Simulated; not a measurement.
# Electron bands of CdF₂

CdF₂ (space group Fm3̄m, No. 225), with a = 5.388 Å. The bands below were computed with PBE (a plane-wave cutoff of 420 eV and 8 × 8 × 8 k-points). Dots are the computed points. Zero is the top of the valence band.

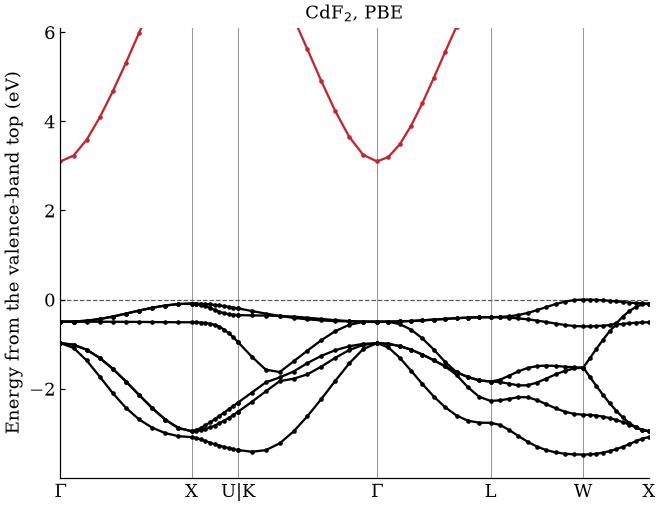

On the lines shown, the highest filled state is at W, the lowest empty one at Γ. The gap between them is 3.10 eV and indirect; the smallest vertical gap is 3.60 eV, at Γ. The uppermost set of filled bands, six in number, spans 3.5 eV on these lines. PBE as a rule gives too small a gap, so the measured one is probably larger. Spin–orbit coupling isn't included.

Cost of the run (SCF and bands, PBE, CdF2, 3 atoms, k-mesh 8×8×8, cutoff 420 eV): 1.4 s of wall time on 1 × NVIDIA GB200 (shared by up to 2 runs) with 24 threads of Arm Neoverse V2, shared host.
